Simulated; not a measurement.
# ScB2P3: a trial structure relaxed, part 2 of 3

The task: take a trial cell of ScB2P3 to zero force and stress.

DFT PBE, scalar-relativistic, plane waves, PAW. Earlier steps stand in the parts before.

## (4) Spin check on a coarse mesh

Contents of input.yaml:

```yaml
crystal:
  lattice:
    - [5.3377554164, 0.0, 0.0]
    - [-2.6688777082, 4.6226317898, 0.0]
    - [0.0, 0.0, 3.0099958273]
  atoms:
    - { symbol: Sc, position: [0.0, 0.0, 0.5], spin: 1.0 }
    - { symbol: B, position: [0.6666666667, 0.3333333333, 0.5] }
    - { symbol: B, position: [0.3333333333, 0.6666666667, 0.5] }
    - { symbol: P, position: [0.5, 0.5, 0.0] }
    - { symbol: P, position: [0.5, 0.0, 0.0] }
    - { symbol: P, position: [0.0, 0.5, 0.0] }
basis:
  ecutwfc: 420
kpoints:
  mp_grid: { grid: [6, 6, 6] }
hamiltonian:
  xc: pbe
scf:
  occupations: { method: gaussian, width: 0.1 }
  lower_state_search: "off"
output:
  forces: true
  stress: true
  eigenvalues: true
  populations: true
magnetization:
  spin_polarized: true
```

Launch:

```bash
$ dft run input.yaml --threads 1 --pin off --max-ram 2560MiB --backend cpu --events-out ev --progress --plain --runs-dir out
```

Output (excerpt; [...] marks lines left out):

```text
[...]
SCF converged after 16 iterations
Magnetization: -0.0000 μB (16.0000 up, 16.0000 down)
Absolute magnetization: 0.0000 μB (∫|ρ↑−ρ↓|, with the PAW one-centre terms)
Spin contamination: 0.0000 ħ² per cell (⟨S²⟩ above its minimum at these occupations)
[...]
        0.000000      -0.000000       0.042825
  P = ⅓ Tr σ = -0.0162 GPa (-0.162 kbar)
--- Band table (eV; the first three rows and the last of 56) ---
[... band rows left out ...]
[...]
--- Löwdin populations: 6 sites ---
  site symbol       q [e]    m [muB]
     0     Sc     10.4092    -0.0000
     1      B      3.7862    -0.0000
     2      B      3.7862    -0.0000
     3      P      4.5129    -0.0000
     4      P      4.5129    -0.0000
     5      P      4.5129    -0.0000
  spilling = 0.014990 (of n_electrons = 32.000000)
```

It took 24 s on 1 thread of Intel Xeon at 2.50GHz (Skylake/Cascade Lake), shared host; peak memory 0.42 GiB.

Site by site:

```csv
atom,Löwdin electrons
Sc1,10.41
B2,3.79
B3,3.79
P4,4.51
P5,4.51
P6,4.51
```

The Löwdin counts miss 0.48 of the 32 electrons, which the atomic orbitals do not span, so they are no charges.

The same cell is solved with trial moments on Sc. The largest site moment that stays is 0.00 μB and the cell's total 0.00 μB. The workflow keeps spin only above 0.25 μB on a site, so the next run goes without spin.

## (5) Relaxation on the finer mesh

The end of the coarse run is made exact in the group found at a tolerance of 0.06 Å and reduced to its primitive cell.

Contents of input.yaml:

```yaml
crystal:
  lattice:
    - [5.3377554164, 0.0, 0.0]
    - [-2.6688777082, 4.6226317898, 0.0]
    - [0.0, 0.0, 3.0099958273]
  atoms:
    - { symbol: Sc, position: [0.0, 0.0, 0.5] }
    - { symbol: B, position: [0.6666666667, 0.3333333333, 0.5] }
    - { symbol: B, position: [0.3333333333, 0.6666666667, 0.5] }
    - { symbol: P, position: [0.5, 0.5, 0.0] }
    - { symbol: P, position: [0.5, 0.0, 0.0] }
    - { symbol: P, position: [0.0, 0.5, 0.0] }
basis:
  ecutwfc: 420
kpoints:
  mp_grid: { grid: [12, 12, 12] }
hamiltonian:
  xc: pbe
scf:
  occupations: { method: gaussian, width: 0.1 }
output:
  forces: true
  stress: true
  eigenvalues: true
  write_density: true
  write_potential: true
  elf: true
  volumetric_format: npy
relax:
  adjacent_minimum: "off"
  f_tol: 0.01
  max_steps: 80
  cell: { stress_tol: 0.05 }
```

Launch:

```bash
$ dft run input.yaml --threads 1 --pin off --max-ram 2560MiB --backend cpu --events-out ev --progress --plain --runs-dir out
```

Output:

```text
Warning: RAYON_NUM_THREADS=1 ignored (pool sized by the plan → 1); use --threads N
[... 10 set-up lines as earlier in the session ...]
Crystal: 6 atoms, lattice volume = 74.270 Å³
Basis set: ecut = 420 eV, 1457 PW (Γ), exchange–correlation on 72×72×48 points (8 copies of the dense FFT grid, shifted against one another)
Bands: 22, of which v1, the nominal top of the filled ones, is band 16 counted from 1 (15 counted from 0)
Symmetry: 24 space group operations
Space group: P6/mmm (ITA 191), of the structure as read, at distance tolerance 4.2e-5 Å
k-points: 133 of 1728
[... 10 set-up lines as earlier in the session ...]
SCF iter   1: F=—  HF=-4712.489563 eV  |F-HF|=—  |Δ(HF+E_count)|=         —  Δρ=1.07e-2  dr2=3.25e-1  ethr=1.77e-3  ⟨swp⟩=5.3  Hψ=14438  notcnv=0
preconditioner: auto → Kerker (q_TF=auto, 2.371 Å⁻¹)  [metal: Δε(μ)=0.006 eV  Ē_g=8.016 eV  σ=0.100 eV  W_gap=0.04  n_scr=14 (ndim 8)  ℏωp=21.1 eV  f_vac=0.000  D(μ)=3.30/eV (n_scr^D=32)]
SCF iter   2: F=—  HF=-4712.457044 eV  |F-HF|=—  |Δ(HF+E_count)|=   3.25e-2  Δρ=5.52e-3  dr2=9.13e-2  ethr=1.02e-3  ⟨swp⟩=1.2  Hψ=4016  notcnv=0  defer=5
SCF iter   3: F=—  HF=-4712.442617 eV  |F-HF|=—  |Δ(HF+E_count)|=   1.44e-2  Δρ=8.22e-4  dr2=1.28e-3  ethr=2.85e-4  ⟨swp⟩=1.9  Hψ=3018  notcnv=0  defer=10
SCF iter   4: F=—  HF=-4712.442400 eV  |F-HF|=—  |Δ(HF+E_count)|=   2.17e-4  Δρ=2.12e-4  dr2=2.70e-5  ethr=3.99e-6  ⟨swp⟩=2.5  Hψ=4076  notcnv=0  defer=10
SCF iter   5: F=—  HF=-4712.442433 eV  |F-HF|=—  |Δ(HF+E_count)|=   3.33e-5  Δρ=3.13e-5  dr2=6.79e-7  ethr=8.43e-8  ⟨swp⟩=1.7  Hψ=3840  notcnv=0  defer=102
SCF iter   6: F=-4712.442433 eV  HF=-4712.442434 eV  |F-HF|=2.28e-8  |Δ(HF+E_count)|=   6.19e-8  Δρ=6.93e-6  dr2=4.43e-8  ethr=3.13e-10  ⟨swp⟩=11.2  Hψ=20050  notcnv=0
SCF 1 converged in 6 iterations: F = -4712.442433 eV  dr2 = 4.43e-8
relax step   1: F+E_penalty+E_count = -4712.44243349 eV  Δ(F+E_penalty+E_count) = +0.000e0 eV  max|allowed force component| = 9.714e-17 eV/Å  Δτ_max = 0.0000 Å  P = -0.106 GPa  Ω = 74.270 Å³  (6 SCF iters, dr2 threshold 1.00e-7 eV, accepted)
Crystal: 6 atoms, lattice volume = 74.637 Å³
Basis set: ecut = 420 eV, 1455 PW (Γ), exchange–correlation on 72×72×48 points (8 copies of the dense FFT grid, shifted against one another)
[... 2 set-up lines as earlier in the session ...]
iter 1 solved again at ethr=3.44e-5 eV; its pass at ethr=3.10e-3 eV (dr2=1.10e-2 eV) is discarded
SCF iter   1: F=—  HF=-4712.456694 eV  |F-HF|=—  |Δ(HF+E_count)|=         —  Δρ=2.36e-3  dr2=1.01e-2  ethr=3.44e-5  ⟨swp⟩=1.1  Hψ=17279  notcnv=0
preconditioner: auto → Kerker (q_TF=auto, 2.369 Å⁻¹)  [metal: Δε(μ)=0.001 eV  Ē_g=8.109 eV  σ=0.100 eV  W_gap=0.01  n_scr=14 (ndim 8)  ℏωp=21.1 eV  f_vac=0.000  D(μ)=2.80/eV (n_scr^D=26)]
SCF iter   2: F=—  HF=-4712.455633 eV  |F-HF|=—  |Δ(HF+E_count)|=   1.06e-3  Δρ=1.33e-3  dr2=3.10e-3  ethr=3.17e-5  ⟨swp⟩=1.0  Hψ=2927  notcnv=0
SCF iter   3: F=—  HF=-4712.455101 eV  |F-HF|=—  |Δ(HF+E_count)|=   5.33e-4  Δρ=1.81e-4  dr2=3.18e-5  ethr=9.69e-6  ⟨swp⟩=1.7  Hψ=3152  notcnv=0
SCF iter   4: F=—  HF=-4712.455125 eV  |F-HF|=—  |Δ(HF+E_count)|=   2.41e-5  Δρ=4.17e-5  dr2=1.12e-6  ethr=9.93e-8  ⟨swp⟩=2.5  Hψ=4792  notcnv=0
iter 5 did not close the SCF: its close was put off for the readings that it lacked (scf_convergence_deferred on its scf_iter line)
SCF iter   5: F=-4712.455125 eV  HF=-4712.455125 eV  |F-HF|=1.13e-9  |Δ(HF+E_count)|=   1.93e-7  Δρ=6.93e-6  dr2=2.96e-8  ethr=3.49e-9  ⟨swp⟩=2.2  Hψ=4927  notcnv=0
SCF iter   6: F=-4712.455125 eV  HF=-4712.455125 eV  |F-HF|=5.64e-11  |Δ(HF+E_count)|=   6.72e-9  Δρ=1.26e-6  dr2=1.18e-9  ethr=9.25e-11  ⟨swp⟩=5.1  Hψ=15754  notcnv=0
the search or the solves at the SCF's close seem to have found levels that the self-consistency loop had missed (the run counts 1). By its estimate they hold under 1e-12 electrons; where the run keeps them, the occupations were computed again with them
SCF 2 converged in 6 iterations: F = -4712.455125 eV  dr2 = 1.18e-9
relax step   2: F+E_penalty+E_count = -4712.45512505 eV  Δ(F+E_penalty+E_count) = -1.269e-2 eV  max|allowed force component| = 1.299e-16 eV/Å  Δτ_max = 0.0000 Å  P = +0.506 GPa  Ω = 74.637 Å³  energy of the carried Pulay correction = -2.064e-4 eV  (6 SCF iters, dr2 threshold 6.00e-7 eV, accepted)
Crystal: 6 atoms, lattice volume = 74.614 Å³
iter 1 solved again at ethr=2.14e-6 eV; its pass at ethr=3.10e-3 eV (dr2=6.84e-4 eV) is discarded
SCF iter   1: F=—  HF=-4712.457869 eV  |F-HF|=—  |Δ(HF+E_count)|=         —  Δρ=6.65e-4  dr2=7.17e-4  ethr=2.14e-6  ⟨swp⟩=2.0  Hψ=16884  notcnv=0
preconditioner: auto → Kerker (q_TF=auto, 2.369 Å⁻¹)  [metal: Δε(μ)=0.009 eV  Ē_g=8.096 eV  σ=0.100 eV  W_gap=0.05  n_scr=14 (ndim 8)  ℏωp=21.1 eV  f_vac=0.000  D(μ)=3.06/eV (n_scr^D=32)]
SCF iter   2: F=—  HF=-4712.457791 eV  |F-HF|=—  |Δ(HF+E_count)|=   7.84e-5  Δρ=3.73e-4  dr2=2.16e-4  ethr=2.14e-6  ⟨swp⟩=1.0  Hψ=2932  notcnv=0
SCF iter   3: F=—  HF=-4712.457780 eV  |F-HF|=—  |Δ(HF+E_count)|=   1.06e-5  Δρ=5.31e-5  dr2=3.26e-6  ethr=6.74e-7  ⟨swp⟩=1.7  Hψ=3233  notcnv=0
iter 4 did not close the SCF: its close was put off for the readings that it lacked (scf_convergence_deferred on its scf_iter line)
SCF iter   4: F=-4712.457779 eV  HF=-4712.457779 eV  |F-HF|=7.48e-10  |Δ(HF+E_count)|=   1.16e-6  Δρ=1.31e-5  dr2=1.10e-7  ethr=1.02e-8  ⟨swp⟩=2.6  Hψ=4294  notcnv=0
iter 5 did not close the SCF: its close was put off for the readings that it lacked (scf_convergence_deferred on its scf_iter line)
SCF iter   5: F=-4712.457779 eV  HF=-4712.457779 eV  |F-HF|=6.32e-10  |Δ(HF+E_count)|=   1.62e-8  Δρ=2.17e-6  dr2=2.75e-9  ethr=3.42e-10  ⟨swp⟩=2.6  Hψ=5100  notcnv=0
SCF iter   6: F=-4712.457779 eV  HF=-4712.457779 eV  |F-HF|=6.73e-11  |Δ(HF+E_count)|=  1.38e-10  Δρ=4.92e-7  dr2=2.07e-10  ethr=8.59e-12  ⟨swp⟩=4.2  Hψ=14733  notcnv=0
SCF 3 converged in 6 iterations: F = -4712.457779 eV  dr2 = 2.07e-10
relax step   3: F+E_penalty+E_count = -4712.45777897 eV  Δ(F+E_penalty+E_count) = -2.654e-3 eV  max|allowed force component| = 7.556e-17 eV/Å  Δτ_max = 0.0000 Å  P = +0.194 GPa  Ω = 74.614 Å³  energy of the carried Pulay correction = -1.882e-4 eV  (6 SCF iters, dr2 threshold 6.00e-7 eV, accepted)
[... 12 lines left out ...]
relax step   4: F+E_penalty+E_count = -4712.45779659 eV  Δ(F+E_penalty+E_count) = -1.762e-5 eV  max|allowed force component| = 3.624e-17 eV/Å  Δτ_max = 0.0000 Å  P = -0.014 GPa  Ω = 74.753 Å³  energy of the carried Pulay correction = -2.570e-4 eV  (6 SCF iters, dr2 threshold 1.19e-7 eV, accepted)
[... 18 lines left out ...]
relax step   5: F+E_penalty+E_count = -4712.45812818 eV  Δ(F+E_penalty+E_count) = -3.316e-4 eV  max|allowed force component| = 2.544e-17 eV/Å  Δτ_max = 0.0000 Å  P = -0.008 GPa  Ω = 74.753 Å³  stress off target by 5.17e-2 GPa  SCF on the basis re-selected at this cell (its energy is not comparable with the rows above)  (8 SCF iters)
[... 13 lines left out ...]
relax step   6: F+E_penalty+E_count = -4712.45812965 eV  Δ(F+E_penalty+E_count) = -1.467e-6 eV  max|allowed force component| = 6.476e-17 eV/Å  Δτ_max = 0.0000 Å  P = +0.000 GPa  Ω = 74.753 Å³  energy of the carried Pulay correction = -6.603e-7 eV  (6 SCF iters, accepted)
iter 1 solved again at ethr=4.32e-7 eV; its pass at ethr=3.10e-3 eV (dr2=1.38e-4 eV) is discarded
SCF iter   1: F=—  HF=-4712.458105 eV  |F-HF|=—  |Δ(HF+E_count)|=         —  Δρ=1.04e-6  dr2=4.42e-10  ethr=4.32e-7  ⟨swp⟩=2.8  Hψ=21339  notcnv=0
eigensolver tolerance schedule: the retry pair's looser diagonalisation over-reported the residual by 313121.05 of it (diagonalisation noise at an unbounded share of the residual, at the tolerance the schedule requests for it); recorded, not acted on — ethr = c·dr2/N_el stays at c = 1.0e-1
SCF iter   2: F=—  HF=-4712.458132 eV  |F-HF|=—  |Δ(HF+E_count)|=   2.69e-5  Δρ=5.62e-7  dr2=1.42e-10  ethr=1.38e-12  ⟨swp⟩=3.9  Hψ=7524  notcnv=0
iter 3 did not close the SCF: its close was put off for the readings that it lacked (scf_convergence_deferred on its scf_iter line)
SCF iter   3: F=-4712.458132 eV  HF=-4712.458132 eV  |F-HF|=2.55e-11  |Δ(HF+E_count)|=  1.09e-11  Δρ=3.79e-7  dr2=5.83e-11  ethr=1.00e-12  ⟨swp⟩=1.0  Hψ=2926  notcnv=0
iter 4 did not close the SCF: its close was put off for the readings that it lacked (scf_convergence_deferred on its scf_iter line)
SCF iter   4: F=-4712.458132 eV  HF=-4712.458132 eV  |F-HF|=0.00e0  |Δ(HF+E_count)|=    0.00e0  Δρ=7.46e-8  dr2=1.78e-12  ethr=1.00e-12  ⟨swp⟩=1.0  Hψ=2926  notcnv=0
iter 5 did not close the SCF: its close was put off for the readings that it lacked (scf_convergence_deferred on its scf_iter line)
SCF iter   5: F=-4712.458132 eV  HF=-4712.458132 eV  |F-HF|=0.00e0  |Δ(HF+E_count)|=    0.00e0  Δρ=2.56e-8  dr2=3.35e-13  ethr=1.00e-12  ⟨swp⟩=1.0  Hψ=2926  notcnv=0
iter 6 did not close the SCF: its close was put off for the readings that it lacked (scf_convergence_deferred on its scf_iter line)
SCF iter   6: F=-4712.458132 eV  HF=-4712.458132 eV  |F-HF|=9.09e-13  |Δ(HF+E_count)|=  9.09e-13  Δρ=1.80e-8  dr2=1.31e-13  ethr=1.00e-12  ⟨swp⟩=1.0  Hψ=2926  notcnv=0
SCF iter   7: F=-4712.458132 eV  HF=-4712.458132 eV  |F-HF|=0.00e0  |Δ(HF+E_count)|=    0.00e0  Δρ=9.64e-9  dr2=4.02e-14  ethr=1.00e-12  ⟨swp⟩=2.1  Hψ=8639  notcnv=0
SCF 7 converged in 7 iterations: F = -4712.458132 eV  dr2 = 4.02e-14
relax step   7: F+E_penalty+E_count = -4712.45813170 eV  Δ(F+E_penalty+E_count) = -2.057e-6 eV  max|allowed force component| = 7.556e-17 eV/Å  Δτ_max = 0.0000 Å  P = +0.000 GPa  Ω = 74.753 Å³  stress off target by 7.13e-5 GPa  SCF on the basis re-selected at this cell (its energy is not comparable with the rows above)  (7 SCF iters)
basis re-selected at this cell: Δ(F+E_penalty+E_count) = -2.057e-6 eV, ΔP = +0.000 GPa vs the last step (what re-selecting the basis moved, of the pressure what is left beyond the Pulay correction that the steps carried, after the strain that the cell walked since its last selection, with what the two solves' SCF thresholds leave and, on support functions, any second-order correction that the steps lacked; it is no measure of the basis error at this ecutwfc). This SCF's stress stands 7.13e-5 GPa from its target on what of the cell is left free (relax.cell.stress_tol is 5.00e-2 GPa) and its largest allowed force component is 7.56e-17 eV/Å (relax.f_tol is 1.00e-2 eV/Å): within both
SCF converged after 7 iterations
Free energy (F): -4712.458132 eV
Harris-Foulkes:  -4712.458132 eV  (|F-HF|=0.00e0)
Internal energy: -4712.442998 eV  (E = F + TS)
E sigma→0 (E₀):  -4712.450565 eV
Entropy (-TS):   -0.015134 eV (-2.522 meV/atom)
Fermi energy:    11.911779 eV
--- Per-component energies (eV) ---
  E_band       = -37.250390
  E_kinetic    = 573.562538
  E_local      = -890.569452  (includes V_loc(G=0)·N_el)
  E_nonlocal   = 206.644005
  E_hartree    = 304.754667
  E_xc         = -356.450457
  E_vxc        = -392.704771  (∫ρ·V_xc dr)
  E_paw        = -2820.102940  (= ΣΔE_a)
  E_vpaw       = -143.692063  (= ΣTr[D̂ρ^β])
  E_aug_tail   = 0.000016  (compensation charges beyond the density's cutoff)
  E_ewald      = -1730.281375
  E_smearing   = -0.015134  (= −TS)
  E_closure    = 0.000000  (closes the sum)
  Σ components = -4712.458132   (vs F -4712.458132, Δ=0.00e0)
--- Forces (eV/Å), atoms counted from 1 ---
  atom   1  Sc     0.00000000     0.00000000     0.00000000
  atom   2  B     -0.00000000     0.00000000    -0.00000000
  atom   3  B      0.00000000    -0.00000000     0.00000000
  atom   4  P     -0.00000000    -0.00000000    -0.00000000
  atom   5  P      0.00000000     0.00000000     0.00000000
  atom   6  P      0.00000000     0.00000000    -0.00000000
  max |Σ_I F_I| component: 1.85e-17 eV/Å
--- Stress (GPa, compression-positive) ---
        0.000071       0.000000       0.000000
        0.000000       0.000071      -0.000000
        0.000000      -0.000000       0.000005
  P = ⅓ Tr σ = 0.0000 GPa (0.000 kbar)
--- Band table (eV; the first three rows and the last of 133) ---
  k-point 0: bands = ["-37.9187", "-16.6077", "-16.6077", "-16.2081", "-4.3151", "0.5855", "0.5855", "0.8527", "5.3595", "5.3595", "8.6724", "9.6521", "12.2729", "12.8898", "12.9856", "12.9856", "13.7204", "13.7204", "14.1849", "14.2216", "14.2524", "14.2524"]
  k-point 1: bands = ["-37.9149", "-16.6036", "-16.6036", "-16.2416", "-4.2166", "0.6924", "0.6924", "0.9366", "5.4400", "5.4400", "7.7665", "9.9119", "11.6398", "12.8899", "12.8899", "12.9769", "12.9769", "13.1076", "13.8630", "13.8630", "14.2911", "14.5763"]
  k-point 2: bands = ["-37.9044", "-16.5926", "-16.5926", "-16.3322", "-3.9246", "1.0116", "1.0116", "1.1849", "5.6758", "5.6758", "6.1267", "10.3058", "10.4050", "11.1336", "11.1336", "12.5922", "12.5922", "13.4573", "13.9476", "13.9476", "14.4917", "14.7903"]
  k-point 132: bands = ["-37.8609", "-16.6910", "-16.5483", "-16.5483", "-0.5049", "-0.5049", "2.4451", "2.4451", "3.0994", "5.0715", "7.4448", "7.4448", "9.6271", "9.6291", "9.6291", "12.0926", "12.0926", "12.7148", "12.8965", "13.0924", "13.6299", "13.6299"]
--- Relaxed structure (5 steps of the walk, 5 accepted, 2 SCFs on fresh bases) ---
  F+E_penalty+E_count = -4712.45813170 eV   max|allowed force component| = 7.556e-17 eV/Å   (the final SCF, on the basis selected at the relaxed cell)
  cell:  # Å, volume = 74.7535 Å³
    - [5.383797259419484, -4.904040347785116e-34, 1.9821988338025776e-19]
    - [-2.691898629709742, 4.6625051954823125, -9.910994169012914e-20]
    - [1.1177751232825247e-19, -1.7238988124767081e-34, 2.9779917114439423]
  atoms:
    - { symbol: Sc, position: [-2.7083389842945504e-35, 3.028438061257123e-35, 0.5] }
    - { symbol: B, position: [0.6666666666666667, 0.33333333333333337, 0.5] }
    - { symbol: B, position: [0.3333333333333334, 0.666666666666667, 0.5] }
    - { symbol: P, position: [0.5, 0.5000000000000001, -3.009265538105056e-36] }
    - { symbol: P, position: [0.5, -9.493536242186355e-38, -6.018531076210112e-36] }
    - { symbol: P, position: [5.551115123125783e-17, 0.5000000000000001, 3.009265538105056e-36] }
```

It took 3.3 min on 1 thread of Intel Xeon at 2.50GHz (Skylake/Cascade Lake), shared host; peak memory 0.52 GiB.

Relaxation path:

```csv
step,energy from step 1 (eV/cell),largest force component (eV/Å),pressure (GPa),volume (Å³)
1,0.0000,0.0000,-0.11,74.27
2,-0.0127,0.0000,0.51,74.64
3,-0.0153,0.0000,0.19,74.61
4,-0.0154,0.0000,-0.01,74.75
5,-0.0157,0.0000,-0.01,74.75
6,-0.0157,0.0000,0.00,74.75
7,-0.0157,0.0000,0.00,74.75
```

Step 1 is the start. Steps 5, 7 each repeat the geometry before them on a plane-wave basis chosen anew, so the energy can jump there without any move.

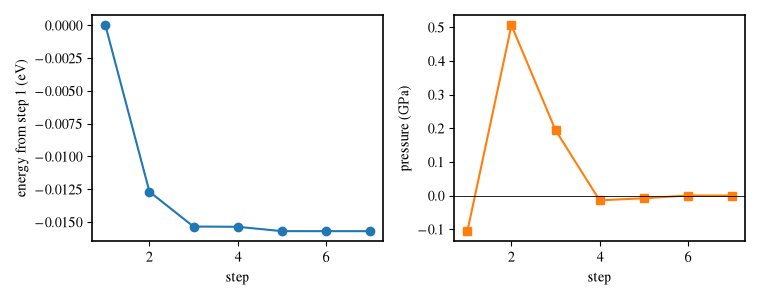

Energy and pressure along the relaxation.

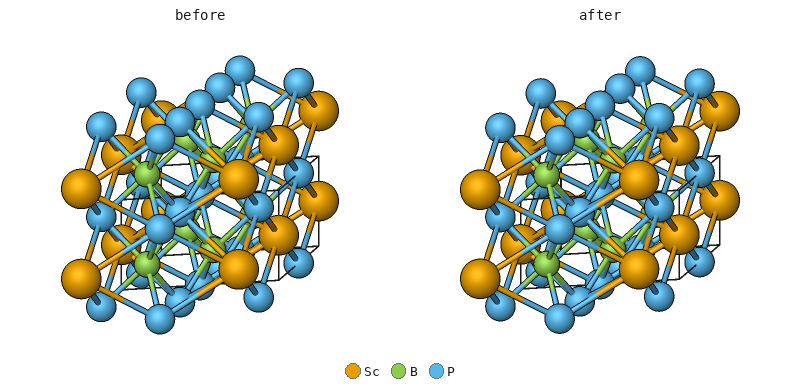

Before and after, at one scale. The change is too small to see at this scale.

|  | before | after | change |
| --- | --- | --- | --- |
| a (Å) | 5.338 | 5.384 | +0.9 % |
| b (Å) | 5.338 | 5.384 | +0.9 % |
| c (Å) | 3.010 | 2.978 | -1.1 % |
| volume (Å³/atom) | 12.38 | 12.46 | +0.7 % |
| shortest distance (Å) | 2.154 | 2.152 | -0.1 % |
| space group (0.01 Å) | P6/mmm | P6/mmm | same |

Forces and stress were held to the start's 24 operations: a distortion of lower symmetry was not tested.

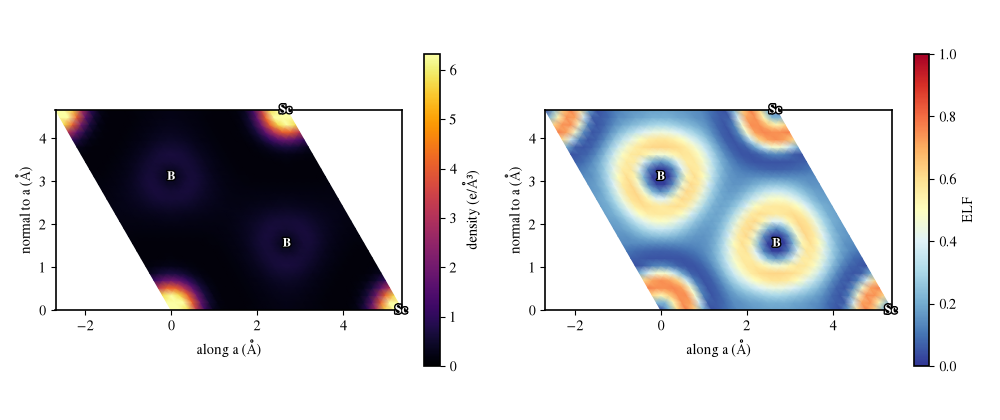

Density (left) and ELF (right) in a lattice plane of the grid's cell (edges 5.38 and 5.38 Å, at 0.500 of the third edge), which holds Sc and B. Only atoms in the plane are labelled; the density scale stops at 6.32 e/Å³. Both are smooth fields of the valence electrons: close to the nuclei they are not physical.

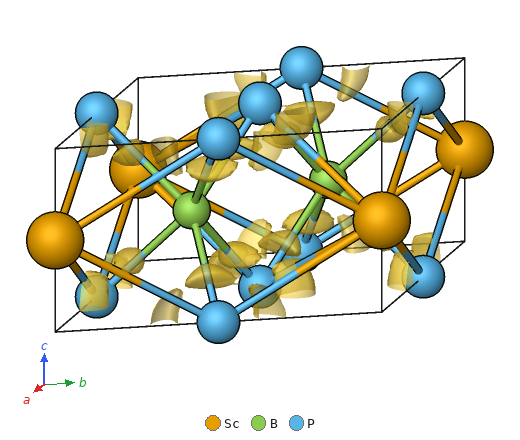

Surface of ELF = 0.78, drawn in one cell.

The highest ELF values outside the cores: 0.85 in the shell around P, 0.9 Å from P; 0.84 beside P, off the lines to its neighbours, 0.8 Å from P; 0.83 on the P–B line, 0.8 Å from P.

(Part 2 of 3 ends here.)
